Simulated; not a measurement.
# AlLiH (doublet): one geometry, many settings at scale of all distances = 1.717

What do other methods and options give for AlLiH (doublet) at this geometry, and how long do they take?

Method: the settings change from run to run; program: unnamed code, Gaussian basis.

26 further runs of the same task are left out: 16 for a known fault of the program, 8 that didn't finish, 2 set aside as unsound or not needed. Runs told in other sessions of the task aren't counted.

## 1. The geometry

The geometry derives from a PBE0/def2-TZVP stationary point (not a proven minimum). All distances are scaled together.

3 atoms, charge 0, spin multiplicity 2.

Atoms are counted from 1 here; the program's logs count them from 0.

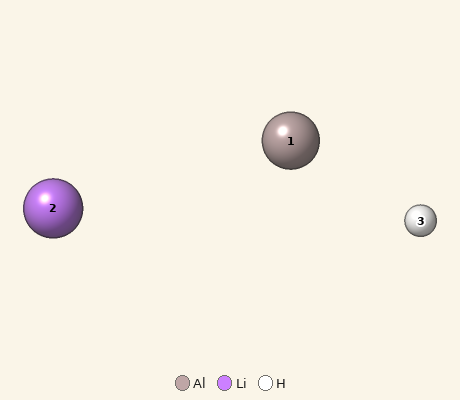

The geometry (aluminium light grey, lithium purple, hydrogen white); atoms are numbered from 1 in the order of the file.

## 2. CISD/STO-3G

in.yaml reads:

```yaml
crystal:
  periodic: [false, false, false]
  atoms:
    - {symbol: Al, position_ang: [0.000000, -0.142813, 0.835143]}
    - {symbol: Li, position_ang: [0.000000, 0.304610, -3.669904]}
    - {symbol: H, position_ang: [0.000000, 1.725322, 2.916195]}
basis:
  gaussian: {orbitals: STO-3G}
magnetization: {spin_polarized: false, initial_magnetization: 1}
correlation: {active_space: {ras: {orbitals: [2, 1, 6], electrons: 5, max_holes: 2, max_particles: 2}, fixed_orbitals: true}}
accuracy: high
scf: {lower_state_search: off}
```

Command:

```bash
dft run in.yaml --threads 1 --pin off --events-out ev --progress --plain --max-ram 2393MiB
```

Standard output:

```text
Functional definition: HF
  name "HF"
  cite "Fock, Z. Phys. 61, 126 (1930) doi:10.1007/BF01340294"
  parent pbe
  exchange = exact_x
  correlation = 0
these checks for a lower state are left out or cut short: stability, starts, cluster_reference, orbital_swaps, neighbouring_geometries, increment
228 factors; integrals over basis functions are off by at most 5.4e-9 eV
mean field evaluation 1: about -6709.3757 eV, gradient 1.0e1 eV
mean field evaluation 2: about -6709.3860 eV, gradient 1.0e1 eV
mean field evaluation 4: about -6710.2499 eV, gradient 7.0e0 eV
mean field evaluation 8: about -6711.4060 eV, gradient 2.4e0 eV
mean field evaluation 16: about -6712.9352 eV, gradient 1.0e-1 eV
mean field -6712.93333065 eV, -246.6957497118 hartree, gradient 2.8e-8 eV, S^2 0.750000; 0 other end points of the search recorded, 0 dependent functions left out
reference -6712.93333065 eV, -246.6957497118 hartree; 9, 8 occupied and 6, 7 virtual orbitals, 228 factors
state -6714.71271348 eV, -246.7611408247 hartree
Total energy: -6714.71271348 eV, -246.7611408247 hartree
Checks for a lower state left out: stability, starts, cluster_reference, orbital_swaps, neighbouring_geometries, increment
```

It took 0.09 s on 1 thread of Intel Xeon at 2.60GHz, shared host.

From the report: 247 determinants.

## 3. CASSCF(3,3)/cc-pVDZ

in.yaml reads:

```yaml
crystal:
  periodic: [false, false, false]
  atoms:
    - {symbol: Al, position_ang: [0.000000, -0.142813, 0.835143]}
    - {symbol: Li, position_ang: [0.000000, 0.304610, -3.669904]}
    - {symbol: H, position_ang: [0.000000, 1.725322, 2.916195]}
basis:
  gaussian: {orbitals: cc-pVDZ, fitting: {mean_field: def2-universal-jkfit}}
magnetization: {spin_polarized: false, initial_magnetization: 1}
correlation: {active_space: {window: {electrons: 3, orbitals: 3}, states: [{multiplicity: 2, weights: [0.5, 0.5]}, {multiplicity: 4, weights: [1]}], root: 0}}
scf: {lower_state_search: full}
```

Launched as before.

Standard output:

```text
Functional definition: HF
  name "HF"
  cite "Fock, Z. Phys. 61, 126 (1930) doi:10.1007/BF01340294"
  parent pbe
  exchange = exact_x
  correlation = 0
197 factors; integrals over basis functions are off by at most 5.9e-1 eV
mean field evaluation 1: about -6796.4109 eV, gradient 9.9e0 eV
mean field evaluation 2: about -6797.5382 eV, gradient 2.1e0 eV
mean field evaluation 4: about -6797.6101 eV, gradient 1.3e-1 eV
mean field evaluation 8: about -6795.5786 eV, gradient 1.2e0 eV
mean field evaluation 16: about -6797.6102 eV, gradient 1.4e-1 eV
mean field evaluation 32: about -6797.6105 eV, gradient 5.5e-4 eV
mean field -6797.61054918 eV, -249.8075800963 hartree, gradient 1.4e-6 eV, S^2 0.750000; 5 other end points of the search recorded, 0 dependent functions left out
reference -6797.61054918 eV, -249.8075800963 hartree; 9, 8 occupied and 28, 29 virtual orbitals, 197 factors
state -6797.50657820 eV, -249.8037592333 hartree
state -6797.34638800 eV, -249.7978723522 hartree
state -6797.40455465 eV, -249.8000099370 hartree
Total energy: -6797.50657820 eV, -249.8037592333 hartree
```

Run time: 0.63 s. Hardware: 1 thread of Intel Xeon at 2.60GHz, shared host.

From the report: 9 determinants; active occupations (of the averaged states) 1.12, 0.99, 0.89.

## 4. CASSCF(3,4)/def2-mTZVP

in.yaml reads:

```yaml
crystal:
  periodic: [false, false, false]
  atoms:
    - {symbol: Al, position_ang: [0.000000, -0.142813, 0.835143]}
    - {symbol: Li, position_ang: [0.000000, 0.304610, -3.669904]}
    - {symbol: H, position_ang: [0.000000, 1.725322, 2.916195]}
basis:
  gaussian: {orbitals: def2-mTZVP}
magnetization: {spin_polarized: false, initial_magnetization: 1}
correlation: {active_space: {window: {electrons: 3, orbitals: 4}}}
scf: {lower_state_search: off}
output: {forces: true}
```

Same command.

Standard output, shortened:

```text
Functional definition: HF
  name "HF"
  cite "Fock, Z. Phys. 61, 126 (1930) doi:10.1007/BF01340294"
  parent pbe
[...]
330 factors; integrals over basis functions are off by at most 3.2e-4 eV
[...]
mean field -6797.60748927 eV, -249.8074676467 hartree, gradient 2.2e-6 eV, S^2 0.750000; 0 other end points of the search recorded, 0 dependent functions left out
reference -6797.60748927 eV, -249.8074676467 hartree; 9, 8 occupied and 24, 25 virtual orbitals, 330 factors
state -6798.31296068 eV, -249.8333932430 hartree
[...]
Total energy: -6798.31296068 eV, -249.8333932430 hartree
Atom 0 at     0.000000    -0.142813     0.835143 Å, force    -0.000000     1.259206     1.441104 eV/Å
Atom 1 at     0.000000     0.304610    -3.669904 Å, force     0.000000     0.007414    -0.016099 eV/Å
Atom 2 at     0.000000     1.725322     2.916195 Å, force     0.000000    -1.266620    -1.425004 eV/Å
Dipole moment:    -0.000000    -0.804606    -1.086346 e Å
Checks for a lower state left out: stability, starts, cluster_reference, orbital_swaps, neighbouring_geometries, increment
```

Wall time 0.24 s (1 thread of Intel Xeon at 2.60GHz, shared host).

From the report: 24 determinants; active occupations 1.90, 1.00, 0.05, 0.05.

## 5. BCCD(T) on ROHF/cc-pVDZ

Changes to in.yaml since step 4:

```diff
@@ -7,6 +7,5 @@
 basis:
-  gaussian: {orbitals: def2-mTZVP}
+  gaussian: {orbitals: cc-pVDZ}
 magnetization: {spin_polarized: false, initial_magnetization: 1}
-correlation: {active_space: {window: {electrons: 3, orbitals: 4}}}
+correlation: {method: bccd_t, electrons: outside_noble_gas}
 scf: {lower_state_search: off}
-output: {forces: true}
```

Launched as before.

Standard output, shortened:

```text
Functional definition: HF
  name "HF"
  cite "Fock, Z. Phys. 61, 126 (1930) doi:10.1007/BF01340294"
  parent pbe
[...]
354 factors; integrals over basis functions are off by at most 6.1e-4 eV
[...]
mean field -6797.60978702 eV, -249.8075520875 hartree, gradient 9.7e-6 eV, S^2 0.750000; 0 other end points of the search recorded, 0 dependent functions left out
6 core orbitals not correlated: weight in the atoms' cores, before any rotation towards them, 1.000 or more for the frozen orbitals, at most 0.000 for the correlated occupied ones
reference -6797.60978702 eV, -249.8075520875 hartree; 3, 2 occupied and 28, 29 virtual orbitals, 354 factors
second order -1.50534449 eV of doubles, -0.00118084 eV of singles
cycle   1  -1.94452759 eV  change   -4.4e-1 eV  update   9.4e-2
[...]
cycle  20  -2.29576055 eV  change   -3.7e-6 eV  update   5.4e-6
perturbative correction -0.08324468 eV, -0.0030591857 hartree
Total energy: -6799.98879225 eV, -249.8949789172 hartree
Checks for a lower state left out: stability, starts, cluster_reference, orbital_swaps, neighbouring_geometries, increment
```

Run time: 0.63 s. Hardware: 1 thread of Intel Xeon at 2.60GHz, shared host.

From the report: correlation -2.3790 eV; largest double amplitude 0.15.

## 6. CCSD on ROHF/cc-pVDZ

Changes to in.yaml since step 5:

```diff
@@ -9,3 +9,3 @@
 magnetization: {spin_polarized: false, initial_magnetization: 1}
-correlation: {method: bccd_t, electrons: outside_noble_gas}
-scf: {lower_state_search: off}
+correlation: {method: ccsd, electrons: outside_noble_gas}
+accuracy: high
```

Same command.

Standard output, shortened:

```text
Functional definition: HF
  name "HF"
  cite "Fock, Z. Phys. 61, 126 (1930) doi:10.1007/BF01340294"
  parent pbe
[...]
710 factors; integrals over basis functions are off by at most 3.6e-9 eV
[...]
mean field -6797.60978233 eV, -249.8075519153 hartree, gradient 3.5e-8 eV, S^2 0.750000; 6 other end points of the search recorded, 0 dependent functions left out
[...]
determinant -6797.60978233 eV, -249.8075519153 hartree, with singles and doubles -6799.91626547 eV, -249.8923136072 hartree
determinant -6795.95565907 eV, -249.7467640065 hartree, with singles and doubles -6798.36660618 eV, -249.8353646787 hartree
determinant -6795.83173907 eV, -249.7422100306 hartree, with singles and doubles -6798.24064016 eV, -249.8307355129 hartree
determinant -6794.53425830 eV, -249.6945284918 hartree, with singles and doubles -6796.86492947 eV, -249.7801790775 hartree
determinant -6797.24375220 eV, -249.7941005559 hartree, with singles and doubles -6799.90810584 eV, -249.8920137465 hartree
determinant -6797.24375220 eV, -249.7941005559 hartree, with singles and doubles -6799.90945695 eV, -249.8920633989 hartree
determinant -6797.60978233 eV, -249.8075519153 hartree, with singles and doubles -6799.91536246 eV, -249.8922804221 hartree
unrestricted determinant -6797.94806844 eV, -249.8199837005 hartree, S^2 1.3666
6 core orbitals not correlated: weight in the atoms' cores, before any rotation towards them, 1.000 or more for the frozen orbitals, at most 0.000 for the correlated occupied ones
reference -6797.60978233 eV, -249.8075519153 hartree; 3, 2 occupied and 28, 29 virtual orbitals, 710 factors
second order -1.50540528 eV of doubles, -0.00118090 eV of singles
cycle   1  -2.30558059 eV  change   -4.6e-7 eV  update   4.3e-6
[...]
cycle  25  -2.30558185 eV  change  -1.4e-10 eV  update  4.1e-10
Total energy: -6799.91536418 eV, -249.8922804856 hartree
```

Run time: 3.9 s. Hardware: 1 thread of Intel Xeon at 2.60GHz, shared host.

From the report: correlation -2.3056 eV; T1 0.050; largest double amplitude 0.16.

## 7. BCCD(T) on ROHF/cc-pVDZ

Changes to in.yaml since step 6:

```diff
@@ -9,3 +9,2 @@
 magnetization: {spin_polarized: false, initial_magnetization: 1}
-correlation: {method: ccsd, electrons: outside_noble_gas}
-accuracy: high
+correlation: {method: bccd_t, electrons: valence}
```

The command is unchanged.

Standard output, shortened:

```text
Functional definition: HF
  name "HF"
  cite "Fock, Z. Phys. 61, 126 (1930) doi:10.1007/BF01340294"
  parent pbe
[...]
354 factors; integrals over basis functions are off by at most 6.1e-4 eV
[...]
mean field -6797.60978702 eV, -249.8075520875 hartree, gradient 9.7e-6 eV, S^2 0.750000; 5 other end points of the search recorded, 0 dependent functions left out
[...]
determinant -6797.60978702 eV, -249.8075520875 hartree, with singles and doubles -6799.92173904 eV, -249.8925147572 hartree
determinant -6795.95564372 eV, -249.7467634424 hartree, with singles and doubles -6798.37458608 eV, -249.8356579345 hartree
determinant -6795.83172342 eV, -249.7422094555 hartree, with singles and doubles -6798.24679352 eV, -249.8309616447 hartree
determinant -6794.53424504 eV, -249.6945280045 hartree, with singles and doubles -6796.87012336 eV, -249.7803699496 hartree
determinant -6797.24375599 eV, -249.7941006955 hartree, with singles and doubles -6799.91407714 eV, -249.8922331877 hartree
determinant -6797.24375599 eV, -249.7941006955 hartree, with singles and doubles -6799.91543671 eV, -249.8922831508 hartree
determinant -6797.60978702 eV, -249.8075520875 hartree, with singles and doubles -6799.92134625 eV, -249.8925003226 hartree
unrestricted determinant -6797.94806526 eV, -249.8199835838 hartree, S^2 1.3666
5 core orbitals not correlated: weight in the atoms' cores, before any rotation towards them, 1.000 or more for the frozen orbitals, at most 0.000 for the correlated occupied ones
reference -6797.60978702 eV, -249.8075520875 hartree; 4, 3 occupied and 28, 29 virtual orbitals, 354 factors
second order -1.51079290 eV of doubles, -0.00119911 eV of singles
cycle   1  -2.31228040 eV  change   -7.2e-4 eV  update   2.9e-2
[...]
cycle  15  -2.30177767 eV  change   -8.4e-8 eV  update   6.4e-6
perturbative correction -0.08326819 eV, -0.0030600494 hartree
Total energy: -6799.99483288 eV, -249.8952009061 hartree
```

It took 3.2 s on 1 thread of Intel Xeon at 2.60GHz, shared host.

From the report: correlation -2.3850 eV; largest double amplitude 0.15.

## 8. NEVPT4(SD)(1,7)/cc-pVDZ

Changes to in.yaml since step 7:

```diff
@@ -9,2 +9,2 @@
 magnetization: {spin_polarized: false, initial_magnetization: 1}
-correlation: {method: bccd_t, electrons: valence}
+correlation: {method: fic_nevpt4_sd, electrons: valence, active_space: {window: {electrons: 1, orbitals: 7}}}
```

The command is unchanged.

Standard output, shortened:

```text
Functional definition: HF
  name "HF"
  cite "Fock, Z. Phys. 61, 126 (1930) doi:10.1007/BF01340294"
  parent pbe
[...]
354 factors; integrals over basis functions are off by at most 6.1e-4 eV
[...]
mean field -6797.60978702 eV, -249.8075520875 hartree, gradient 9.7e-6 eV, S^2 0.750000; 3 other end points of the search recorded, 0 dependent functions left out
reference -6797.60978702 eV, -249.8075520875 hartree; 9, 8 occupied and 28, 29 virtual orbitals, 354 factors
state -6797.60978702 eV, -249.8075520875 hartree
state -6797.60978702 eV, -249.8075520875 hartree; corrected -6799.70892227 eV, -249.8846938851 hartree
WARN: 6 active orbitals are nearly empty or full. The corrections depend on them more than the energy does, and are more stable in an active space without them
Total energy: -6799.70892227 eV, -249.8846938851 hartree
```

Run time: 1.1 s. Hardware: 1 thread of Intel Xeon at 2.60GHz, shared host.

From the report: 5 determinants; active occupations 1.00, 0.00, 0.00, 0.00, 0.00, 0.00, 0.00. The report marks this result as in doubt.

## 9. MRCISD+Q(1,3)/def2-SVP

in.yaml reads:

```yaml
crystal:
  periodic: [false, false, false]
  atoms:
    - {symbol: Al, position_ang: [0.000000, -0.142813, 0.835143]}
    - {symbol: Li, position_ang: [0.000000, 0.304610, -3.669904]}
    - {symbol: H, position_ang: [0.000000, 1.725322, 2.916195]}
basis:
  gaussian: {orbitals: def2-SVP}
magnetization: {spin_polarized: false, initial_magnetization: 1}
correlation: {method: fic_mrcisd_q, electrons: valence, active_space: {window: {electrons: 1, orbitals: 3}}}
```

Same command.

Standard output, shortened:

```text
Functional definition: HF
  name "HF"
  cite "Fock, Z. Phys. 61, 126 (1930) doi:10.1007/BF01340294"
  parent pbe
[...]
338 factors; integrals over basis functions are off by at most 3.5e-4 eV
[...]
mean field -6795.11140707 eV, -249.7157383180 hartree, gradient 2.5e-6 eV, S^2 0.750000; 3 other end points of the search recorded, 0 dependent functions left out
reference -6795.11140707 eV, -249.7157383180 hartree; 9, 8 occupied and 23, 24 virtual orbitals, 338 factors
state -6795.11140707 eV, -249.7157383180 hartree
contracted CI cycle   1: correlation 0.00000000 eV, 0.0000000000 hartree, residual 8.40e0 eV
contracted CI cycle   2: correlation -1.94005688 eV, -0.0712957752 hartree, residual 2.30e0 eV
contracted CI cycle   3: correlation -2.14436722 eV, -0.0788040418 hartree, residual 9.58e-1 eV
contracted CI cycle   4: correlation -2.17670267 eV, -0.0799923477 hartree, residual 3.68e-1 eV
[...]
contracted CI cycle  18: correlation -2.33007872 eV, -0.0856288136 hartree, residual 1.76e-4 eV
contracted CI cycle  19: correlation -2.33007872 eV, -0.0856288137 hartree, residual 1.05e-4 eV
contracted CI cycle  20: correlation -2.33007872 eV, -0.0856288137 hartree, residual 6.63e-5 eV
contracted CI cycle  21: correlation -2.33007872 eV, -0.0856288137 hartree, residual 4.11e-5 eV
contracted CI cycle  22: correlation -2.33007872 eV, -0.0856288137 hartree, residual 3.04e-5 eV
contracted CI cycle  23: correlation -2.33007872 eV, -0.0856288137 hartree, residual 2.28e-5 eV
contracted CI cycle  24: correlation -2.33007872 eV, -0.0856288137 hartree, residual 1.13e-5 eV
state -6794.18840229 eV, -249.6818185178 hartree; corrected -6797.58677161 eV, -249.8067062868 hartree
state -6795.11140707 eV, -249.7157383180 hartree; corrected -6797.60873785 eV, -249.8075135315 hartree
WARN: 2 active orbitals are nearly empty or full. The corrections depend on them more than the energy does, and are more stable in an active space without them
Total energy: -6797.60873785 eV, -249.8075135315 hartree
```

Wall time 1.3 s (1 thread of Intel Xeon at 2.60GHz, shared host).

From the report: 2 determinants; active occupations 1.00, 0.00, 0.00. The report marks this result as in doubt.

## 10. BCCD(T) on ROHF/cc-pVDZ

in.yaml reads:

```yaml
crystal:
  periodic: [false, false, false]
  atoms:
    - {symbol: Al, position_ang: [0.000000, -0.142813, 0.835143]}
    - {symbol: Li, position_ang: [0.000000, 0.304610, -3.669904]}
    - {symbol: H, position_ang: [0.000000, 1.725322, 2.916195]}
basis:
  gaussian: {orbitals: cc-pVDZ, point_charges: [{charge: -0.50, position_ang: [3.540, -0.128, -0.758]}]}
magnetization: {spin_polarized: false, initial_magnetization: 1}
correlation: {method: bccd_t, electrons: all}
accuracy: high
```

Launched as before.

Standard output, shortened:

```text
Functional definition: HF
  name "HF"
  cite "Fock, Z. Phys. 61, 126 (1930) doi:10.1007/BF01340294"
  parent pbe
[...]
710 factors; integrals over basis functions are off by at most 3.6e-9 eV
[...]
mean field -6797.93827748 eV, -249.8196238893 hartree, gradient 4.2e-8 eV, S^2 0.750000; 3 other end points of the search recorded, 0 dependent functions left out
[...]
determinant -6797.93827748 eV, -249.8196238893 hartree, with singles and doubles -6800.29843941 eV, -249.9063582405 hartree
determinant -6796.26908757 eV, -249.7582822916 hartree, with singles and doubles -6798.69849053 eV, -249.8475612037 hartree
determinant -6796.12610838 eV, -249.7530279033 hartree, with singles and doubles -6798.49250357 eV, -249.8399913225 hartree
determinant -6797.65616641 eV, -249.8092564988 hartree, with singles and doubles -6800.30140893 eV, -249.9064673684 hartree
determinant -6797.65616641 eV, -249.8092564988 hartree, with singles and doubles -6800.29269766 eV, -249.9061472351 hartree
determinant -6797.93827748 eV, -249.8196238893 hartree, with singles and doubles -6800.29786246 eV, -249.9063370378 hartree
unrestricted determinant -6798.19716847 eV, -249.8291379579 hartree, S^2 1.3297
reference -6797.93827748 eV, -249.8196238893 hartree; 9, 8 occupied and 28, 29 virtual orbitals, 710 factors
second order -1.59931966 eV of doubles, -0.00068002 eV of singles
cycle   1  -2.35990089 eV  change   -3.2e-4 eV  update   2.6e-2
[...]
cycle  37  -2.35080071 eV  change   2.0e-10 eV  update   1.5e-9
perturbative correction -0.08100639 eV, -0.0029769298 hartree
Total energy: -6800.37008458 eV, -249.9089911519 hartree
```

Run time: 8 s. Hardware: 1 thread of Intel Xeon at 2.60GHz, shared host.

From the report: correlation -2.4318 eV; largest double amplitude 0.14.

## 11. All runs side by side

Where basis and cores are those of an earlier FCI/cc-pVDZ run (-6800.0237 eV), and the records show the same count of frozen orbitals and kind of state, the miss against it is given; a blank cell means that this couldn't be shown. † marks a result that the program doubts.

| level | correlated | functions | energy (eV) | from FCI (meV) | time |
| --- | --- | --- | --- | --- | --- |
| CISD/STO-3G | outside noble gas | 15 | -6714.7127 |  | 0.09 s |
| CASSCF(3,3)/cc-pVDZ (lowest root of an average) |  | 37 | -6797.5066 |  | 0.63 s |
| CASSCF(3,4)/def2-mTZVP |  | 33 | -6798.3130 |  | 0.24 s |
| BCCD(T) on ROHF/cc-pVDZ | outside noble gas | 37 | -6799.9888 | 34.9 | 0.63 s |
| CCSD on ROHF/cc-pVDZ | outside noble gas | 37 | -6799.9154 | 108.3 | 3.9 s |
| BCCD(T) on ROHF/cc-pVDZ | valence | 37 | -6799.9948 |  | 3.2 s |
| NEVPT4(SD)(1,7)/cc-pVDZ † | valence | 37 | -6799.7089 |  | 1.1 s |
| MRCISD+Q(1,3)/def2-SVP † | valence | 32 | -6797.6087 |  | 1.3 s |
| BCCD(T) on ROHF/cc-pVDZ (beside a point charge) | all | 37 | -6800.3701 |  | 8 s |

## 12. Summary of results

| quantity | value |
| --- | --- |
| runs | 9 |
| quickest | CISD/STO-3G, 0.09 s |
| slowest | BCCD(T) on ROHF/cc-pVDZ (beside a point charge), 8 s |

What this shows: Total energies in different bases, with other cores or another treatment of relativity can't be set against each other. BCCD(T) on ROHF/cc-pVDZ (beside a point charge) took 89 times as long as CISD/STO-3G; the jobs differ in more than the method. Among the correlated runs with a miss given, it spans +35 to +108 meV.
